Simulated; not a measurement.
Geometry relaxation of Si (part 1 of 3)

System: Si (slab, 17 atoms in the cell).
Method: DFT PBE, scalar-relativistic, plane waves, PAW, PAW set soft_1, spin-polarised.

The structure derives from a Materials Project entry. The input holds or restrains some coordinates. Forces given for the steps count only the free coordinates. Figures and captions count atoms from 1; the log counts them from 0 in places.

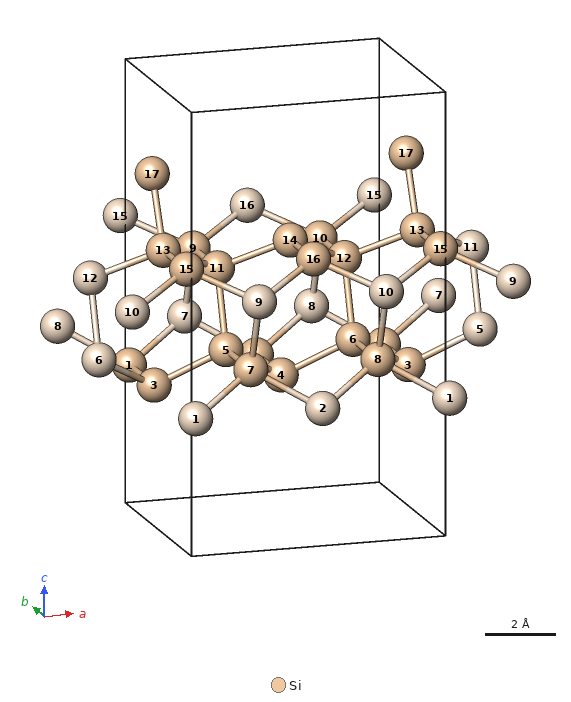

Fig. 1: The structure as given in the input (ball-and-stick view of the cell of the calculation, with the vacuum cut short, seen slightly off an axis; neighbours outside the cell are drawn fainter; atoms are numbered from 1 in the order of the input). An atom can appear more than once, as a periodic image.

Input:
```yaml
crystal:
  lattice:
    - [7.7021644573, 0.0, 0.0]
    - [0.0, 6.3646810416, 0.0]
    - [0.0, 0.0, 19.7525435484]
  atoms:
    - { symbol: Si, position: [0.0, 0.9370679285, 0.2025055654] }
    - { symbol: Si, position: [0.5, 0.9370679285, 0.2025055654] }
    - { symbol: Si, position: [0.0, 0.5629320715, 0.2025055654] }
    - { symbol: Si, position: [0.5, 0.5629320715, 0.2025055654] }
    - { symbol: Si, position: [0.25, 0.4370679285, 0.258787516] }
    - { symbol: Si, position: [0.75, 0.4370679285, 0.258787516] }
    - { symbol: Si, position: [0.25, 0.0629320715, 0.258787516] }
    - { symbol: Si, position: [0.75, 0.0629320715, 0.258787516] }
    - { symbol: Si, position: [0.25, 0.9333044712, 0.3720589478] }
    - { symbol: Si, position: [0.75, 0.9333044712, 0.3720589478] }
    - { symbol: Si, position: [0.25, 0.5666955288, 0.3720589478] }
    - { symbol: Si, position: [0.75, 0.5666955288, 0.3720589478] }
    - { symbol: Si, position: [0.0, 0.4259907577, 0.4177964994] }
    - { symbol: Si, position: [0.5, 0.4259907577, 0.4177964994] }
    - { symbol: Si, position: [0.0, 0.0740092423, 0.4177964994] }
    - { symbol: Si, position: [0.5, 0.0740092423, 0.4177964994] }
    - { symbol: Si, position: [0.0, 0.5926574244, 0.5202106925], spin: 2.0 }
basis:
  ecutwfc: 420
kpoints:
  mp_grid: { grid: [4, 4, 1] }
hamiltonian:
  xc: pbe
  pseudopotentials: { kind: paw, paw: { folder: soft_1 } }
scf:
  occupations: { method: gaussian, width: 0.05 }
output:
  forces: true
  eigenvalues: true
  populations: true
  write_density: true
  write_potential: true
  elf: true
  volumetric_format: npy
magnetization:
  spin_polarized: true
relax:
  adjacent_minimum: "off"
  f_tol: 0.025
  max_steps: 16
  constraints:
    - { sites: [0, 1, 2, 3, 4, 5, 6, 7, 8, 9, 10, 11, 12, 13, 14, 15] }
    - { sites: [16], fix: xy }
efield:
  axis: 3
  dipole_correction: true
  ramp_width: 0.04
```

Machine: 4 threads of Intel Xeon @ 2.90GHz (Ice Lake), 32 GiB of memory available, shared host.

Launched with:
```bash
dft run input.yaml --threads 4 --pin off --max-ram 12288MiB --backend cpu --events-out ev --progress --plain --runs-dir out
```

Log:
```
Engine: dft, x86_64-unknown-linux-gnu
Pseudopotentials: kind: paw
Pseudopotential: Si, paw, valence charge 4, recommended cutoff 420 eV (normal), [file]
Functional definition: PBE
  parameter kappa = 0.804
  parameter beta = 0.06672455060314922
  exchange = pbe_x(kappa = kappa, mu = beta*pi^2/3)
  correlation = pbe_c(beta = beta)
Crystal: 17 atoms, lattice volume = 968.306 Å³
Basis set: ecut = 420 eV, 18943 PW (Γ), exchange–correlation on 108×90×270 points (8 copies of the dense FFT grid, shifted against one another)
Bands: 52, of which v1, the nominal top of the filled ones, is band 34 counted from 1 (33 counted from 0)
Symmetry: 2 space group operations
k-points: 9 of 16 (time reversal used)
Non-local potential: Si, projectors of the file, l = 0: 2, l = 1: 2, l = 2: 1
PAW form: soft (Blöchl's): semilocal exchange-correlation on the pseudo side does not see the compensation charge
PAW one-centre angular grid: Si, 110 points (default); XC on 64 Gauss nodes
Initial density: superposition of atomic densities (neutral atoms: chi_scale 0, normalization atom)
Starting moments: Σ|m| = 2 μB on 1 of 17 sites
Initial wavefunctions: pseudopotential atomic-orbital guess
Functional: x = pbe(κ = 0.804, μ = 0.2195149727645171), c = pbe(β = 0.06672455060314922)
SCF iter   1: F=—  HF=-10801.111158 eV  |F-HF|=—  |Δ(HF+E_count)|=         —  Δρ=1.50e-2 (↑1.50e-2 ↓1.33e-2)  dr2=1.36e1  dr2_m=2.44e-1  M=0.420 μB ∫|m|=0.655 μB  β_m=0.30  ethr=3.10e-3  p=0.000 e·Å  D=7.55e-9 V/Å  ΔV_dip=-0.00 eV  dr2_dipole=9.70e-1  V_vac-E_F(+/−)=6.00/6.00 eV  ⟨swp⟩=10.2  Hψ=5977  notcnv=0  defer=23
efield: sawtooth ramp at fractional position 0.8414 (placed from the atoms, in the widest stretch of the axis that holds none; the zero of the levels goes with the place), width 0.0400; the density the first Hamiltonian is built on has a dipole p = 0.000 e·Å; the dipole correction subtracts the counter field D = 7.55e-9 V/Å, which shifts the + side's vacuum level by -0.00 eV against the − side's; the planar-averaged density in the ramp window peaks in size at 5.0e-8 e/Å³
preconditioner: auto → LDOS  [metal: Δε(μ)=0.031 eV  Ē_g=7.414 eV  σ=0.050 eV  W_gap=0.34  n_scr=84 (ndim 8)  ℏωp=9.8 eV  f_vac=0.512  D(μ)=5.61/eV (n_scr^D=14)]
spin=Collinear: LDOS preconditioning applied to the charge; magnetization (m = ρ↑ − ρ↓) channel mixes plain (no charge-response kernel on spin).
SCF iter   2: F=—  HF=-10799.659327 eV  |F-HF|=—  |Δ(HF+E_count)|=    1.45e0  Δρ=1.01e-2 (↑1.01e-2 ↓9.18e-3)  dr2=5.67e0  dr2_m=1.25e-1  M=0.290 μB ∫|m|=0.673 μB  β_m=0.30  ethr=3.10e-3  p=0.043 e·Å  D=7.98e-3 V/Å  ΔV_dip=-0.16 eV  dr2_dipole=2.36e-1  V_vac-E_F(+/−)=5.50/5.66 eV  ⟨swp⟩=3.4  Hψ=1512  notcnv=0  defer=174  κ⁻¹=1.0e0(r=1)
SCF iter   3: F=—  HF=-10798.728991 eV  |F-HF|=—  |Δ(HF+E_count)|=   9.30e-1  Δρ=3.26e-3 (↑3.05e-3 ↓3.26e-3)  dr2=9.70e-1  dr2_m=2.90e-2  M=0.682 μB ∫|m|=1.135 μB  β_m=0.30  ethr=3.10e-3  p=0.094 e·Å  D=1.76e-2 V/Å  ΔV_dip=-0.35 eV  dr2_dipole=2.98e-1  V_vac-E_F(+/−)=4.76/5.11 eV  ⟨swp⟩=3.9  Hψ=1794  notcnv=0  defer=174  κ⁻¹=8.4e-3(r=2)
SCF iter   4: F=—  HF=-10798.755575 eV  |F-HF|=—  |Δ(HF+E_count)|=   2.66e-2  Δρ=3.02e-3 (↑2.93e-3 ↓3.02e-3)  dr2=3.80e-1  dr2_m=2.89e-2  M=0.341 μB ∫|m|=0.893 μB  β_m=0.30  ethr=1.43e-3  p=0.070 e·Å  D=1.32e-2 V/Å  ΔV_dip=-0.26 eV  dr2_dipole=1.44e-2  V_vac-E_F(+/−)=4.86/5.12 eV  ⟨swp⟩=1.6  Hψ=1101  notcnv=0  defer=192  κ⁻¹=6.9e-3(r=3)
SCF iter   5: F=—  HF=-10798.731658 eV  |F-HF|=—  |Δ(HF+E_count)|=   2.39e-2  Δρ=1.59e-3 (↑1.59e-3 ↓1.55e-3)  dr2=3.46e-2  dr2_m=1.92e-2  M=0.248 μB ∫|m|=0.834 μB  β_m=0.30  ethr=5.59e-4  p=0.048 e·Å  D=9.03e-3 V/Å  ΔV_dip=-0.18 eV  dr2_dipole=2.17e-4  V_vac-E_F(+/−)=4.69/4.87 eV  ⟨swp⟩=3.9  Hψ=1525  notcnv=0  defer=197  κ⁻¹=3.2e-4(r=4)
SCF iter   6: F=—  HF=-10798.749808 eV  |F-HF|=—  |Δ(HF+E_count)|=   1.82e-2  Δρ=1.28e-3 (↑1.21e-3 ↓1.28e-3)  dr2=1.21e-2  dr2_m=1.18e-2  M=0.195 μB ∫|m|=0.813 μB  β_m=0.30  ethr=5.09e-5  p=0.048 e·Å  D=9.02e-3 V/Å  ΔV_dip=-0.18 eV  dr2_dipole=1.94e-3  V_vac-E_F(+/−)=4.63/4.80 eV  ⟨swp⟩=2.7  Hψ=1312  notcnv=0  defer=207  κ⁻¹=2.4e-4(r=5)
SCF iter   7: F=—  HF=-10798.765703 eV  |F-HF|=—  |Δ(HF+E_count)|=   1.59e-2  Δρ=1.21e-3 (↑1.21e-3 ↓9.37e-4)  dr2=1.93e-2  dr2_m=9.74e-3  M=0.122 μB ∫|m|=0.715 μB  β_m=0.30  ethr=1.77e-5  p=0.039 e·Å  D=7.24e-3 V/Å  ΔV_dip=-0.14 eV  dr2_dipole=5.26e-3  V_vac-E_F(+/−)=4.63/4.77 eV  ⟨swp⟩=2.9  Hψ=1577  notcnv=0  defer=207  κ⁻¹=4.7e-5(r=6)
SCF iter   8: F=—  HF=-10798.774778 eV  |F-HF|=—  |Δ(HF+E_count)|=   9.07e-3  Δρ=9.57e-4 (↑9.57e-4 ↓7.53e-4)  dr2=8.42e-3  dr2_m=6.24e-3  M=0.094 μB ∫|m|=0.677 μB  β_m=0.30  ethr=1.77e-5  p=0.042 e·Å  D=7.84e-3 V/Å  ΔV_dip=-0.15 eV  dr2_dipole=2.64e-3  V_vac-E_F(+/−)=4.59/4.75 eV  ⟨swp⟩=1.5  Hψ=802  notcnv=0  defer=207  κ⁻¹=2.1e-5(r=7)
SCF iter   9: F=—  HF=-10798.781563 eV  |F-HF|=—  |Δ(HF+E_count)|=   6.79e-3  Δρ=8.22e-4 (↑8.22e-4 ↓6.05e-4)  dr2=8.40e-3  dr2_m=4.26e-3  M=0.072 μB ∫|m|=0.632 μB  β_m=0.40  ethr=1.24e-5  p=0.044 e·Å  D=8.15e-3 V/Å  ΔV_dip=-0.16 eV  dr2_dipole=2.56e-3  V_vac-E_F(+/−)=4.58/4.74 eV  ⟨swp⟩=1.6  Hψ=803  notcnv=0  defer=203
Mixer restart at iter 9: flushing history
spin-set hold released at iteration 9 (site moments contracting): the magnetisation degrees of freedom join the quasi-Newton model from the next iteration; the mixer history was flushed
SCF iter  10: F=—  HF=-10798.787682 eV  |F-HF|=—  |Δ(HF+E_count)|=   6.12e-3  Δρ=6.76e-4 (↑6.76e-4 ↓4.46e-4)  dr2=7.64e-3  dr2_m=2.59e-3  M=0.052 μB ∫|m|=0.579 μB  β_m=0.52  ethr=1.23e-5  p=0.045 e·Å  D=8.46e-3 V/Å  ΔV_dip=-0.17 eV  dr2_dipole=2.17e-3  V_vac-E_F(+/−)=4.57/4.74 eV  ⟨swp⟩=1.5  Hψ=793  notcnv=0  defer=203
density mixer auto → msr1: a metal under ldos (density of states about μ 0.77 of a free-electron gas's, 84 screened modes)
SCF iter  11: F=—  HF=-10798.797909 eV  |F-HF|=—  |Δ(HF+E_count)|=   1.02e-2  Δρ=2.00e-4 (↑2.00e-4 ↓1.44e-4)  dr2=7.75e-4  dr2_m=2.32e-4  M=0.014 μB ∫|m|=0.381 μB  β_m=0.75  ethr=1.12e-5  p=0.052 e·Å  D=9.72e-3 V/Å  ΔV_dip=-0.19 eV  dr2_dipole=1.77e-4  V_vac-E_F(+/−)=4.55/4.74 eV  ⟨swp⟩=2.6  Hψ=1478  notcnv=0  defer=203
SCF iter  12: F=—  HF=-10798.799490 eV  |F-HF|=—  |Δ(HF+E_count)|=   1.58e-3  Δρ=1.27e-4 (↑1.27e-4 ↓1.02e-4)  dr2=1.03e-4  dr2_m=1.12e-4  M=0.013 μB ∫|m|=0.302 μB  β_m=0.88  ethr=1.14e-6  p=0.053 e·Å  D=9.92e-3 V/Å  ΔV_dip=-0.20 eV  dr2_dipole=2.13e-5  V_vac-E_F(+/−)=4.54/4.74 eV  ⟨swp⟩=2.5  Hψ=1576  notcnv=0  defer=199
SCF iter  13: F=—  HF=-10798.800595 eV  |F-HF|=—  |Δ(HF+E_count)|=   1.11e-3  Δρ=8.07e-5 (↑7.11e-5 ↓8.07e-5)  dr2=8.20e-5  dr2_m=4.77e-5  M=0.011 μB ∫|m|=0.216 μB  β_m=0.94  ethr=1.52e-7  p=0.054 e·Å  D=1.00e-2 V/Å  ΔV_dip=-0.20 eV  dr2_dipole=3.55e-6  V_vac-E_F(+/−)=4.54/4.74 eV  ⟨swp⟩=3.3  Hψ=1889  notcnv=0  defer=199
SCF iter  14: F=—  HF=-10798.801148 eV  |F-HF|=—  |Δ(HF+E_count)|=   5.53e-4  Δρ=5.96e-5 (↑4.42e-5 ↓5.96e-5)  dr2=1.04e-4  dr2_m=1.90e-5  M=0.009 μB ∫|m|=0.142 μB  β_m=0.93  ethr=1.21e-7  p=0.054 e·Å  D=1.01e-2 V/Å  ΔV_dip=-0.20 eV  dr2_dipole=9.80e-6  V_vac-E_F(+/−)=4.54/4.74 eV  ⟨swp⟩=3.3  Hψ=1890  notcnv=0  defer=199
SCF iter  15: F=—  HF=-10798.801391 eV  |F-HF|=—  |Δ(HF+E_count)|=   2.43e-4  Δρ=3.21e-5 (↑3.02e-5 ↓3.21e-5)  dr2=4.08e-5  dr2_m=6.60e-6  M=0.006 μB ∫|m|=0.081 μB  β_m=0.95  ethr=1.21e-7  p=0.054 e·Å  D=1.01e-2 V/Å  ΔV_dip=-0.20 eV  dr2_dipole=5.11e-6  V_vac-E_F(+/−)=4.54/4.74 eV  ⟨swp⟩=3.1  Hψ=1882  notcnv=0  defer=200
SCF iter  16: F=—  HF=-10798.801472 eV  |F-HF|=—  |Δ(HF+E_count)|=   8.15e-5  Δρ=2.12e-5 (↑2.12e-5 ↓1.91e-5)  dr2=1.18e-5  dr2_m=2.97e-6  M=0.003 μB ∫|m|=0.038 μB  β_m=0.90  ethr=2.30e-8  p=0.054 e·Å  D=1.00e-2 V/Å  ΔV_dip=-0.20 eV  dr2_dipole=1.40e-7  V_vac-E_F(+/−)=4.54/4.74 eV  ⟨swp⟩=31.1  Hψ=13049  notcnv=0
SCF iter  17: F=—  HF=-10798.801488 eV  |F-HF|=—  |Δ(HF+E_count)|=   1.53e-5  Δρ=1.53e-5 (↑1.39e-5 ↓1.53e-5)  dr2=2.42e-6  dr2_m=1.80e-6  M=0.002 μB ∫|m|=0.028 μB  β_m=0.95  ethr=1.74e-8  p=0.054 e·Å  D=1.01e-2 V/Å  ΔV_dip=-0.20 eV  dr2_dipole=2.18e-7  V_vac-E_F(+/−)=4.54/4.74 eV  ⟨swp⟩=17.6  Hψ=9198  notcnv=0
SCF iter  18: F=—  HF=-10798.801497 eV  |F-HF|=—  |Δ(HF+E_count)|=   9.60e-6  Δρ=1.11e-5 (↑1.11e-5 ↓1.10e-5)  dr2=1.24e-6  dr2_m=1.01e-6  M=0.002 μB ∫|m|=0.023 μB  β_m=0.97  ethr=3.56e-9  p=0.054 e·Å  D=1.01e-2 V/Å  ΔV_dip=-0.20 eV  dr2_dipole=4.70e-10  V_vac-E_F(+/−)=4.54/4.74 eV  ⟨swp⟩=16.6  Hψ=8550  notcnv=0
SCF iter  19: F=—  HF=-10798.801508 eV  |F-HF|=—  |Δ(HF+E_count)|=   1.10e-5  Δρ=6.69e-6 (↑6.69e-6 ↓5.76e-6)  dr2=1.09e-6  dr2_m=2.89e-7  M=0.001 μB ∫|m|=0.013 μB  β_m=0.90  ethr=1.82e-9  p=0.054 e·Å  D=1.01e-2 V/Å  ΔV_dip=-0.20 eV  dr2_dipole=6.84e-8  V_vac-E_F(+/−)=4.54/4.74 eV  ⟨swp⟩=17.4  Hψ=9088  notcnv=0
SCF iter  20: F=—  HF=-10798.801512 eV  |F-HF|=—  |Δ(HF+E_count)|=   3.78e-6  Δρ=2.49e-6 (↑2.33e-6 ↓2.49e-6)  dr2=4.34e-8  dr2_m=4.79e-8  M=-0.000 μB ∫|m|=0.003 μB  β_m=0.95  ethr=1.60e-9  p=0.054 e·Å  D=1.01e-2 V/Å  ΔV_dip=-0.20 eV  dr2_dipole=4.76e-9  V_vac-E_F(+/−)=4.54/4.74 eV  ⟨swp⟩=17.2  Hψ=8944  notcnv=0
SCF iter  21: F=—  HF=-10798.801512 eV  |F-HF|=—  |Δ(HF+E_count)|=   3.98e-7  Δρ=1.39e-6 (↑1.38e-6 ↓1.39e-6)  dr2=2.92e-8  dr2_m=1.52e-8  M=-0.000 μB ∫|m|=0.002 μB  β_m=0.97  ethr=6.39e-11  p=0.054 e·Å  D=1.01e-2 V/Å  ΔV_dip=-0.20 eV  dr2_dipole=8.40e-10  V_vac-E_F(+/−)=4.54/4.74 eV  ⟨swp⟩=13.6  Hψ=7474  notcnv=0
SCF iter  22: F=-10798.801513 eV  HF=-10798.801513 eV  |F-HF|=2.42e-9  |Δ(HF+E_count)|=   1.02e-7  Δρ=8.16e-7 (↑8.16e-7 ↓8.10e-7)  dr2=1.71e-8  dr2_m=4.86e-9  M=-0.000 μB ∫|m|=0.001 μB  ethr=4.30e-11  p=0.054 e·Å  D=1.01e-2 V/Å  ΔV_dip=-0.20 eV  dr2_dipole=1.88e-10  V_vac-E_F(+/−)=4.54/4.74 eV  ⟨swp⟩=12.3  Hψ=6349  notcnv=0
WARN: the starting moments were not kept: the SCF closed with an absolute magnetisation of 9.0e-4 μB, where they sum to 2 μB in size (1 site). That is at most 0.1 of that sum. Measured as dr2_m measures the in/out step, that magnetisation stands 2.6e-8 eV from none, at or under the dr2_threshold of 1.6e-5 eV: it is no larger than a step whose dr2_m would equal this threshold. The system may hold no moment; this SCF shows only that its start led to no more than that. To try another start: raise the starting moments (crystal.atoms[].spin, magnetization.per_species, magnetization.initial_magnetization, or on a non-collinear deck that types none of these the spinor_matrix: blocks that start its atoms; where the total moment is fixed, keep their sum and leave initial_magnetization as it is; typed ones take the place of any that the run laid by itself, positive ones on a crystal's lanthanoids without a Hubbard term where scf.initial_density.shell_occupations: [] is typed) or, if the notice of its spin-set hold's release reads "site moments contracting" or "site moments show no strong build", lengthen the hold (scf.mixing.spin_hold: { on: { confirm: 4 } }). Each may lead to a state that holds a moment. A second SCF, from the converged charge density, with the starting moments and any scf.initial_density.shell_occupations laid on it anew, would have followed, and was not run: the deck does not ask for one (magnetization.retry_lost_moments is false, the default). To let it run, set magnetization.retry_lost_moments: true and run the deck again, where that key's refused combinations let it; where memory then withholds it, that run's warning says so.
SCF 1 converged in 22 iterations: F = -10798.801513 eV  dr2 = 1.71e-8
  greatest PAW one-centre occupation: 0.738 electrons in one spin orbital (limit 2), on the Si atom at site 16 (counted from 0), in its partial waves of l = 0
relax step   1: F+E_penalty+E_count = -10798.80151259 eV  Δ(F+E_penalty+E_count) = +0.000e0 eV  max|allowed force component| = 6.830e-2 eV/Å  Δτ_max = 0.0000 Å  (22 SCF iters, dr2 threshold 1.56e-5 eV, accepted)
Initial density: handed on by an earlier stage of this run
Starting moments: Σ|m| = 2 μB on 1 of 17 sites; this step starts from the density that it was given
Initial wavefunctions: those handed on with the density
iter 1 solved again at ethr=4.81e-7 eV; its pass at ethr=3.10e-3 eV (dr2=3.27e-4 eV) is discarded
```
